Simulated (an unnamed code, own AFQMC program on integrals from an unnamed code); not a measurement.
# AlGeN (triplet): quantum Monte Carlo beside coupled cluster at distance Al1–Ge2 = 2.863 Å, cc-pVDZ

How near does AFQMC come to the top of the ladder for AlGeN (triplet)?

Method: cc-pVDZ, frozen cores; program: unnamed code, Gaussian basis, and an in-house AFQMC program on its integrals; all values are calculated.

Plan: PBE (unrestricted); r2SCAN (unrestricted); PBE0 (unrestricted); B3LYP (unrestricted); wB97M-V (unrestricted); B2PLYP (unrestricted); CCSD(T) on UHF; CCSDT(Q) on UHF; Phaseless AFQMC, CISD trial on UHF; Phaseless AFQMC, single-determinant trial on UHF; Free-projection AFQMC, CISD trial on UHF; CCSD(T) on ROHF; Phaseless AFQMC, CISD trial on ROHF; Phaseless AFQMC, single-determinant trial on ROHF; Free-projection AFQMC, CISD trial on ROHF.

6 further runs of the same task are left out: 6 that didn't finish. Runs told in other sessions of the task aren't counted.

**1. What is computed**

The geometry derives from a PBE0/def2-TZVP stationary point (not a proven minimum). One bond is set to the value named and the two fragments are kept rigid. No spin-orbit coupling is included. The filled d shell of Ge may be among the frozen orbitals whatever the setting's name suggests.

3 atoms, charge 0, spin multiplicity 3.

Atoms are counted from 1 here; the program's logs count them from 0.

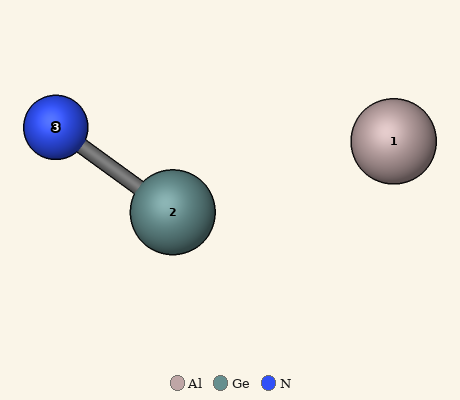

The structure; aluminium light grey, germanium teal, nitrogen blue; atoms are numbered from 1 in the order of the file.

Coordinates:

| atom | x (Å) | y (Å) | z (Å) |
| --- | --- | --- | --- |
| Al1 | 0.00000 | -0.30437 | 2.29997 |
| Ge2 | 0.00000 | 0.28729 | -0.50123 |
| N3 | 0.00000 | -0.90357 | -1.83110 |

**2. PBE (unrestricted)**

File in.yaml:

```yaml
crystal:
  periodic: [false, false, false]
  atoms:
    - {symbol: Al, position_ang: [0.000000, -0.304372, 2.299972]}
    - {symbol: Ge, position_ang: [0.000000, 0.287286, -0.501226]}
    - {symbol: N, position_ang: [0.000000, -0.903567, -1.831105]}
basis:
  gaussian: {orbitals: cc-pVDZ}
magnetization: {spin_polarized: true, initial_magnetization: 2}
hamiltonian: {xc: {name: PBE}}
output: {orbitals: {seedname: orbitals}}
```

Run with:

```
$ dft run in.yaml --threads 1 --pin off --events-out ev --progress --plain --max-ram 1382MiB
```

What it wrote:

```text
Functional definition: PBE
  name "PBE"
  cite "Perdew, Burke & Ernzerhof, Phys. Rev. Lett. 77, 3865 (1996) doi:10.1103/PhysRevLett.77.3865"
  parent pbe
  parameter kappa = 0.804
  parameter beta = 0.06672455060314922
  exchange = pbe_x(kappa = kappa, mu = beta*pi^2/3)
  correlation = pbe_c(beta = beta)
647 factors; integrals over basis functions are off by at most 7.9e-4 eV
mean field evaluation 1: about -64558.8775 eV, gradient 6.5e1 eV
mean field evaluation 2: about -64236.4040 eV, gradient 1.2e2 eV
mean field evaluation 4: about -64548.7513 eV, gradient 6.1e1 eV
mean field evaluation 8: about -64585.6419 eV, gradient 1.4e0 eV
mean field evaluation 16: about -64585.9896 eV, gradient 1.7e-5 eV
mean field evaluation 32: about -64585.7394 eV, gradient 3.6e-2 eV
mean field evaluation 64: about -64585.9896 eV, gradient 1.8e-2 eV
mean field evaluation 96: about -64585.9891 eV, gradient 1.2e-1 eV
mean field evaluation 128: about -64585.7019 eV, gradient 3.5e0 eV
mean field evaluation 160: about -64585.7233 eV, gradient 1.2e0 eV
mean field -64585.98961707 eV, -2373.4913404712 hartree, gradient 3.5e-6 eV, S^2 2.027757; 10 other end points of the search recorded, 0 dependent functions left out
reference -64585.98964720 eV, -2373.4913415785 hartree; 27, 25 occupied and 32, 34 virtual orbitals, 647 factors
Total energy: -64585.98964720 eV, -2373.4913415785 hartree
```

It took 9.5 s on 1 thread of Intel Xeon 6975P-C (Granite Rapids), shared host.

From the report: ⟨S²⟩ of the determinant 2.028 (pure triplet: 2.00).

**3. r2SCAN (unrestricted)**

Edit in.yaml of step 2 so:

```diff
@@ -9,3 +9,2 @@
 magnetization: {spin_polarized: true, initial_magnetization: 2}
-hamiltonian: {xc: {name: PBE}}
-output: {orbitals: {seedname: orbitals}}
+hamiltonian: {xc: {name: r2SCAN}}
```

The command is unchanged.

What it wrote, shortened:

```text
Functional definition: r2SCAN
  name "r2SCAN"
  cite "Furness, Kaplan, Ning, Perdew & Sun, J. Phys. Chem. Lett. 11, 8208 (2020) doi:10.1021/acs.jpclett.0c02405"
  cite "Furness, Kaplan, Ning, Perdew & Sun, J. Phys. Chem. Lett. 11, 9248 (2020) doi:10.1021/acs.jpclett.0c03077"
  parent r2scan
[...]
647 factors; integrals over basis functions are off by at most 7.9e-4 eV
[...]
mean field -64597.82335274 eV, -2373.9262222360 hartree, gradient 3.9e-6 eV, S^2 2.110357; 9 other end points of the search recorded, 0 dependent functions left out
reference -64597.82336459 eV, -2373.9262226712 hartree; 27, 25 occupied and 32, 34 virtual orbitals, 647 factors
Total energy: -64597.82336459 eV, -2373.9262226712 hartree
```

Run time: 23 s. Hardware: 1 thread of Intel Xeon 6975P-C (Granite Rapids), shared host.

From the report: ⟨S²⟩ of the determinant 2.110 (pure triplet: 2.00).

**4. PBE0 (unrestricted)**

Edit in.yaml of step 3 so:

```diff
@@ -9,2 +9,3 @@
 magnetization: {spin_polarized: true, initial_magnetization: 2}
-hamiltonian: {xc: {name: r2SCAN}}
+hamiltonian: {xc: {name: PBE0}}
+output: {orbitals: {seedname: orbitals}}
```

Same command.

What it wrote, shortened:

```text
Functional definition: PBE0
  name "PBE0"
  cite "Adamo & Barone, J. Chem. Phys. 110, 6158 (1999) doi:10.1063/1.478522"
  cite "Perdew, Burke & Ernzerhof, Phys. Rev. Lett. 77, 3865 (1996) doi:10.1103/PhysRevLett.77.3865"
  parent pbe
[...]
647 factors; integrals over basis functions are off by at most 7.9e-4 eV
[...]
mean field -64587.71016775 eV, -2373.5545695426 hartree, gradient 3.3e-6 eV, S^2 2.114799; 5 other end points of the search recorded, 0 dependent functions left out
reference -64587.71019055 eV, -2373.5545703805 hartree; 27, 25 occupied and 32, 34 virtual orbitals, 647 factors
Total energy: -64587.71019055 eV, -2373.5545703805 hartree
```

Run time: 3.8 s. Hardware: 1 thread of Intel Xeon 6975P-C (Granite Rapids), shared host.

From the report: ⟨S²⟩ of the determinant 2.115 (pure triplet: 2.00).

**5. B3LYP (unrestricted)**

Edit in.yaml of step 4 so:

```diff
@@ -9,3 +9,2 @@
 magnetization: {spin_polarized: true, initial_magnetization: 2}
-hamiltonian: {xc: {name: PBE0}}
-output: {orbitals: {seedname: orbitals}}
+hamiltonian: {xc: {name: B3LYP}}
```

Launched as before.

What it wrote, shortened:

```text
Functional definition: B3LYP
  name "B3LYP"
  cite "Stephens, Devlin, Chabalowski & Frisch, J. Phys. Chem. 98, 11623 (1994) doi:10.1021/j100096a001"
  cite "Becke, Phys. Rev. A 38, 3098 (1988) doi:10.1103/PhysRevA.38.3098"
  cite "Lee, Yang & Parr, Phys. Rev. B 37, 785 (1988) doi:10.1103/PhysRevB.37.785"
  cite "Vosko, Wilk & Nusair, Can. J. Phys. 58, 1200 (1980) doi:10.1139/p80-159"
[...]
647 factors; integrals over basis functions are off by at most 7.9e-4 eV
[...]
mean field -64601.52679594 eV, -2374.0623212631 hartree, gradient 2.7e-6 eV, S^2 2.072396; 8 other end points of the search recorded, 0 dependent functions left out
reference -64601.52699278 eV, -2374.0623284969 hartree; 27, 25 occupied and 32, 34 virtual orbitals, 647 factors
Total energy: -64601.52699278 eV, -2374.0623284969 hartree
```

Wall time 6.5 s (1 thread of Intel Xeon 6975P-C (Granite Rapids), shared host).

From the report: ⟨S²⟩ of the determinant 2.072 (pure triplet: 2.00).

**6. wB97M-V (unrestricted)**

Edit in.yaml of step 5 so:

```diff
@@ -9,2 +9,3 @@
 magnetization: {spin_polarized: true, initial_magnetization: 2}
-hamiltonian: {xc: {name: B3LYP}}
+hamiltonian: {xc: {name: wB97M-V}}
+output: {orbitals: {seedname: orbitals}}
```

Launched as before.

What it wrote, shortened:

```text
Functional definition: wB97M-V
  name "wB97M-V"
  cite "Mardirossian & Head-Gordon, J. Chem. Phys. 144, 214110 (2016) doi:10.1063/1.4952647"
  cite "Becke, J. Chem. Phys. 107, 8554 (1997) doi:10.1063/1.475007"
  cite "Vydrov & Van Voorhis, J. Chem. Phys. 133, 244103 (2010) doi:10.1063/1.3521275"
  # Of w^i u^j: cxij and so on, Table III.
[...]
  gx(w, u) = 1 - cx + cx01*u + cx10*w
  gss(w, u) = css00 + css04*u^4 + css10*w + css20*w^2 + css43*w^4*u^3
  gos(w, u) = cos00 + cos10*w + (cos20 + cos21*u)*w^2 + (cos60 + cos61*u)*w^6
[...]
      + integral(e_c_pw_mod_opposite_spin*gos(b97_w_opposite, b97_u_opposite)) + vv10(b, c)
647 factors; integrals over basis functions are off by at most 7.9e-4 eV
176 factors; integrals over basis functions are off by at most 1.4e-5 eV
[...]
mean field -64595.69799169 eV, -2373.8481166579 hartree, gradient 4.4e-6 eV, S^2 2.116290; 5 other end points of the search recorded, 0 dependent functions left out
reference -64595.69802571 eV, -2373.8481179081 hartree; 27, 25 occupied and 32, 34 virtual orbitals, 647 factors
Total energy: -64595.69802571 eV, -2373.8481179081 hartree
```

It took 12 s on 1 thread of Intel Xeon 6975P-C (Granite Rapids), shared host; peak memory 0.3 GiB.

From the report: ⟨S²⟩ of the determinant 2.116 (pure triplet: 2.00).

**7. B2PLYP (unrestricted)**

Edit in.yaml of step 6 so:

```diff
@@ -9,3 +9,3 @@
 magnetization: {spin_polarized: true, initial_magnetization: 2}
-hamiltonian: {xc: {name: wB97M-V}}
-output: {orbitals: {seedname: orbitals}}
+hamiltonian: {xc: {name: B2PLYP}}
+correlation: {electrons: outside_noble_gas}
```

The command is unchanged.

What it wrote, shortened:

```text
Functional definition: B2PLYP
  name "B2PLYP"
  cite "Grimme, J. Chem. Phys. 124, 034108 (2006) doi:10.1063/1.2148954"
  cite "Becke, Phys. Rev. A 38, 3098 (1988) doi:10.1103/PhysRevA.38.3098"
  cite "Lee, Yang & Parr, Phys. Rev. B 37, 785 (1988) doi:10.1103/PhysRevB.37.785"
[...]
647 factors; integrals over basis functions are off by at most 7.9e-4 eV
[...]
mean field -64581.49101649 eV, -2373.3260199492 hartree, gradient 2.0e-6 eV, S^2 2.408122; 11 other end points of the search recorded, 0 dependent functions left out
20 core orbitals not correlated: weight in the atoms' cores, before any rotation towards them, 0.997 or more for the frozen orbitals, at most 0.005 for the correlated occupied ones
reference -64581.49114238 eV, -2373.3260245757 hartree; 7, 5 occupied and 32, 34 virtual orbitals, 647 factors
second order -7.96031978 eV of doubles, -0.00000000 eV of singles
Total energy: -64583.64042873 eV, -2373.4050093919 hartree
```

It took 20 s on 1 thread of Intel Xeon 6975P-C (Granite Rapids), shared host.

From the report: ⟨S²⟩ of the determinant 2.408 (pure triplet: 2.00).

**8. CCSD(T) on UHF**

Edit in.yaml of step 7 so:

```diff
@@ -9,3 +9,2 @@
 magnetization: {spin_polarized: true, initial_magnetization: 2}
-hamiltonian: {xc: {name: B2PLYP}}
-correlation: {electrons: outside_noble_gas}
+correlation: {method: ccsd_t, electrons: outside_noble_gas, hamiltonian_folder: ham}
```

The command is unchanged.

What it wrote, shortened:

```text
Functional definition: HF
  name "HF"
  cite "Fock, Z. Phys. 61, 126 (1930) doi:10.1007/BF01340294"
  parent pbe
[...]
647 factors; integrals over basis functions are off by at most 7.9e-4 eV
[...]
mean field -64534.31029524 eV, -2371.5921604234 hartree, gradient 3.9e-6 eV, S^2 2.870073; 34 other end points of the search recorded, 0 dependent functions left out
determinant -64534.31029524 eV, -2371.5921604234 hartree, with singles and doubles -64541.18677697 eV, -2371.8448664660 hartree
determinant -64534.30307554 eV, -2371.5918951044 hartree, with singles and doubles -64541.21288223 eV, -2371.8458258167 hartree
determinant -64534.10565815 eV, -2371.5846401490 hartree, with singles and doubles -64541.05908820 eV, -2371.8401739902 hartree
determinant -64533.87262311 eV, -2371.5760762693 hartree, with singles and doubles -64540.91537579 eV, -2371.8348926565 hartree
[...]
determinant -64533.71160526 eV, -2371.5701589725 hartree, with singles and doubles -64540.95094722 eV, -2371.8361998826 hartree
determinant -64533.56517572 eV, -2371.5647777863 hartree, with singles and doubles -64541.04172873 eV, -2371.8395360417 hartree
determinant -64533.40702131 eV, -2371.5589657187 hartree, with singles and doubles -64540.87602522 eV, -2371.8334465497 hartree
determinant -64533.18761313 eV, -2371.5509026169 hartree, with singles and doubles -64541.14498853 eV, -2371.8433307692 hartree
20 core orbitals not correlated: weight in the atoms' cores, before any rotation towards them, 0.997 or more for the frozen orbitals, at most 0.003 for the correlated occupied ones
reference -64533.84006564 eV, -2371.5748798045 hartree; 7, 5 occupied and 32, 34 virtual orbitals, 647 factors
second order -5.49746791 eV of doubles, -0.00000000 eV of singles
cycle   1  -7.40316767 eV  change    1.6e-6 eV  update   6.2e-6
perturbative correction -0.43721976 eV, -0.0160675298 hartree
Total energy: -64541.68045307 eV, -2371.8630087279 hartree
```

Wall time 57 s (1 thread of Intel Xeon 6975P-C (Granite Rapids), shared host).

From the report: ⟨S²⟩ of the determinant 2.761 (pure triplet: 2.00); correlation -7.8404 eV; T1 0.105; largest double amplitude 0.20. The determinant of CCSD(T) (⟨S²⟩ 2.76) is far from a pure spin state, so its energy mixes those of several spin states; high orders of coupled cluster remove much of that, low ones don't.

This run also writes the integrals to the folder ham.

**9. CCSDT(Q) on UHF**

Edit in.yaml of step 8 so:

```diff
@@ -9,2 +9,2 @@
 magnetization: {spin_polarized: true, initial_magnetization: 2}
-correlation: {method: ccsd_t, electrons: outside_noble_gas, hamiltonian_folder: ham}
+correlation: {method: ccsdt_q, electrons: outside_noble_gas}
```

Launched as before.

What it wrote, shortened:

```text
Functional definition: HF
  name "HF"
  cite "Fock, Z. Phys. 61, 126 (1930) doi:10.1007/BF01340294"
  parent pbe
[...]
1135 factors; integrals over basis functions are off by at most 1.6e-7 eV
[...]
mean field -64534.31046461 eV, -2371.5921666476 hartree, gradient 9.6e-6 eV, S^2 2.870080; 32 other end points of the search recorded, 0 dependent functions left out
determinant -64534.31046461 eV, -2371.5921666476 hartree, with singles and doubles -64541.18694174 eV, -2371.8448725212 hartree
determinant -64534.30324421 eV, -2371.5919013027 hartree, with singles and doubles -64541.21304783 eV, -2371.8458319022 hartree
determinant -64534.10582955 eV, -2371.5846464478 hartree, with singles and doubles -64541.05925329 eV, -2371.8401800572 hartree
determinant -64533.87278682 eV, -2371.5760822855 hartree, with singles and doubles -64540.91554105 eV, -2371.8348987299 hartree
[...]
determinant -64533.71177095 eV, -2371.5701650616 hartree, with singles and doubles -64540.95110072 eV, -2371.8362055236 hartree
determinant -64533.56535021 eV, -2371.5647841985 hartree, with singles and doubles -64541.04189659 eV, -2371.8395422104 hartree
determinant -64533.40718830 eV, -2371.5589718555 hartree, with singles and doubles -64540.87619531 eV, -2371.8334528005 hartree
20 core orbitals not correlated: weight in the atoms' cores, before any rotation towards them, 0.997 or more for the frozen orbitals, at most 0.003 for the correlated occupied ones
reference -64533.84023673 eV, -2371.5748860919 hartree; 7, 5 occupied and 32, 34 virtual orbitals, 1135 factors
second order -5.49747231 eV of doubles, -0.00000000 eV of singles
cycle   1  -6.23190272 eV  change   -7.3e-1 eV  update   1.4e-1
[...]
cycle  66  -8.03433496 eV  change   -2.2e-7 eV  update   3.2e-7
perturbative correction -0.14030327 eV, -0.0051560500 hartree
Total energy: -64542.01487496 eV, -2371.8752985058 hartree
```

Wall time 1.9 min (1 thread of Intel Xeon 6975P-C (Granite Rapids), shared host); peak memory 0.5 GiB.

From the report: ⟨S²⟩ of the determinant 2.761 (pure triplet: 2.00); correlation -8.1746 eV; T1 0.115; largest double amplitude 0.25. The determinant of CCSDT(Q) (⟨S²⟩ 2.76) is far from a pure spin state, so its energy mixes those of several spin states; high orders of coupled cluster remove much of that, low ones don't.

**10. Phaseless AFQMC, CISD trial on UHF**

It reads the integrals that the CCSD(T) run on this determinant wrote.

Run with:

```
$ afqmc ham --method phaseless --trial cisd --walkers 60 --populations 1 --least-time 40 --time-step 0.005 --steps-per-block 50 --equilibration-blocks 28 --max-blocks 300 --target-error 0.00042 --factor-cut 1e-05 --start spin_pure --seed 5871 --release-times 0.24,0.51,0.99,1.62,2.4 --release-step 0.03 --release-every 4 --taylor-order 6
```

What it wrote:

```text
orbitals 39  electrons 7 5  factors 293 of 647
reference energy -2371.57487980 Eh
CCSD correlation -0.27206148 Eh in 30 cycles, weight of the determinant in the CISD state 0.6068
energy of the start -2371.786227 Eh
 block  time / (1/Eh)  mean weight  energy / Eh
     1     0.250  0.9999  -2371.808524
     2     0.500  0.9993  -2371.821309
     3     0.750  1.0018  -2371.831616
     4     1.000  1.0003  -2371.839169
     5     1.250  1.0015  -2371.848901
     6     1.500  1.0012  -2371.845178
     7     1.750  1.0009  -2371.863654
     8     2.000  0.9991  -2371.853111
     9     2.250  0.9996  -2371.846045
    10     2.500  0.9987  -2371.852670
    17     4.250  0.9991  -2371.851448
    25     6.250  0.9991  -2371.876231
    33     8.250  0.9988  -2371.874454
    41    10.250  1.0012  -2371.882061
    49    12.250  1.0005  -2371.886567
    57    14.250  0.9976  -2371.858759
    65    16.250  1.0004  -2371.871320
    73    18.250  0.9994  -2371.874040
    81    20.250  1.0003  -2371.864362
    89    22.250  0.9993  -2371.874790
    97    24.250  0.9985  -2371.847935
   105    26.250  1.0022  -2371.889248
   113    28.250  1.0009  -2371.873443
   121    30.250  1.0020  -2371.857162
   129    32.250  1.0018  -2371.867244
   137    34.250  0.9981  -2371.868975
   145    36.250  1.0001  -2371.865243
   153    38.250  0.9998  -2371.886813
   161    40.250  1.0005  -2371.856849
   169    42.250  1.0000  -2371.844995
   177    44.250  1.0000  -2371.857792
   185    46.250  1.0027  -2371.879264
   193    48.250  1.0037  -2371.885911
   201    50.250  1.0009  -2371.884481
   209    52.250  0.9996  -2371.859561
   217    54.250  0.9981  -2371.901764
   225    56.250  0.9979  -2371.860416
   233    58.250  0.9999  -2371.847395
   241    60.250  0.9992  -2371.862912
   249    62.250  1.0013  -2371.839684
   257    64.250  0.9997  -2371.861637
   265    66.250  0.9984  -2371.855299
   273    68.250  0.9997  -2371.853760
   281    70.250  0.9979  -2371.850091
   289    72.250  1.0011  -2371.877841
   297    74.250  0.9985  -2371.890644
   305    76.250  0.9989  -2371.878009
   313    78.250  1.0011  -2371.856011
   321    80.250  0.9996  -2371.865982
blocks merged  error / Eh  count
     1  0.000660  300
     2  0.000820  150
     4  0.000976  75
     8  0.001188  37
    16  0.001331  18
    32  0.001431  9
released: time / (1/Eh)  energy / Eh  error  mean overlap
  0.24  -2371.865653  0.001407  1.0041
  0.51  -2371.867638  0.001638  0.9987
  0.99  -2371.867031  0.001785  1.0152
  1.62  -2371.865929  0.001661  1.0379
  2.40  -2371.870434  0.003666  1.0590
energy -2371.864060 +/- 0.001331 Eh
```

Energy -64541.7091 ± 0.0362 eV. The run doesn't count as converged. Caveats: constraint bias not in the error; error above the target.

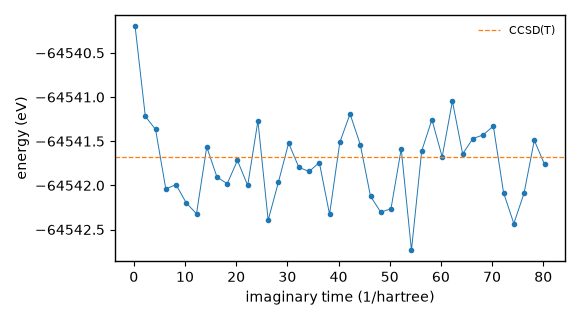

Block energies along the walk.

**11. Phaseless AFQMC, single-determinant trial on UHF**

It reads the integrals that the CCSD(T) run on this determinant wrote.

Run with:

```
$ afqmc ham --method phaseless --trial hf --walkers 120 --populations 1 --least-time 40 --time-step 0.005 --steps-per-block 20 --equilibration-blocks 112 --max-blocks 600 --target-error 0.00126 --factor-cut 1e-05 --start spin_pure --seed 9924 --taylor-order 6
```

What it wrote:

```text
orbitals 39  electrons 7 5  factors 293 of 647
reference energy -2371.57487980 Eh
CCSD correlation -0.27206148 Eh in 30 cycles, weight of the determinant in the CISD state 0.6068
energy of the start -2371.589298 Eh
 block  time / (1/Eh)  mean weight  energy / Eh
     1     0.100  0.9993  -2371.639635
     2     0.200  1.0011  -2371.685397
     3     0.300  1.0017  -2371.709058
     4     0.400  1.0024  -2371.727201
     5     0.500  1.0038  -2371.753554
     6     0.600  1.0025  -2371.757882
     7     0.700  0.9999  -2371.772960
     8     0.800  0.9999  -2371.786109
     9     0.900  1.0008  -2371.788176
    10     1.000  1.0007  -2371.785735
    18     1.800  1.0005  -2371.837252
    35     3.500  0.9978  -2371.835286
    52     5.200  1.0021  -2371.846476
    69     6.900  1.0011  -2371.864930
    86     8.600  0.9996  -2371.869226
   103    10.300  0.9982  -2371.842725
   120    12.000  0.9995  -2371.832800
   137    13.700  0.9998  -2371.837291
   154    15.400  1.0003  -2371.851347
   171    17.100  1.0029  -2371.870941
   188    18.800  0.9995  -2371.877642
   205    20.500  0.9986  -2371.884534
   222    22.200  0.9995  -2371.860438
   239    23.900  0.9985  -2371.843530
   256    25.600  1.0010  -2371.886394
   273    27.300  1.0008  -2371.852427
   290    29.000  0.9997  -2371.847670
   307    30.700  1.0024  -2371.864216
   324    32.400  0.9996  -2371.863365
   341    34.100  1.0015  -2371.860806
   358    35.800  1.0008  -2371.881550
   375    37.500  1.0013  -2371.877763
   392    39.200  1.0005  -2371.844799
   409    40.900  1.0022  -2371.819654
   426    42.600  1.0008  -2371.858521
   443    44.300  1.0016  -2371.855728
   460    46.000  1.0011  -2371.834369
   477    47.700  0.9993  -2371.839110
   494    49.400  0.9999  -2371.829659
   511    51.100  0.9982  -2371.859592
   528    52.800  1.0006  -2371.872315
   545    54.500  1.0015  -2371.859469
   562    56.200  1.0006  -2371.880846
   579    57.900  1.0017  -2371.883352
   596    59.600  1.0018  -2371.882028
   613    61.300  0.9983  -2371.851289
   630    63.000  0.9998  -2371.841254
   647    64.700  1.0019  -2371.848089
   664    66.400  0.9999  -2371.876742
   681    68.100  0.9949  -2371.881926
   698    69.800  0.9995  -2371.857276
blocks merged  error / Eh  count
     1  0.000912  600
     2  0.001222  300
     4  0.001617  150
     8  0.002088  75
    16  0.002619  37
    32  0.003256  18
    64  0.003846  9
energy -2371.858271 +/- 0.003256 Eh
```

Energy -64541.5515 ± 0.0886 eV. Caveats: constraint bias not in the error; error above the target.

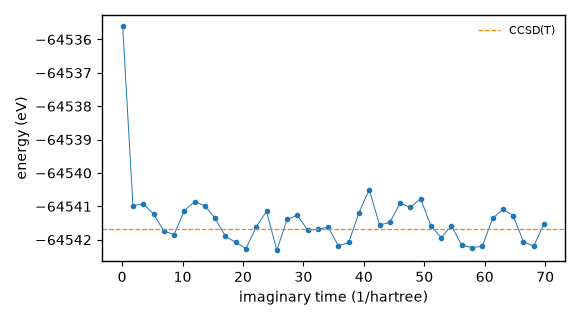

Block energies along the walk.

(Part 1 of 2 ends here.)
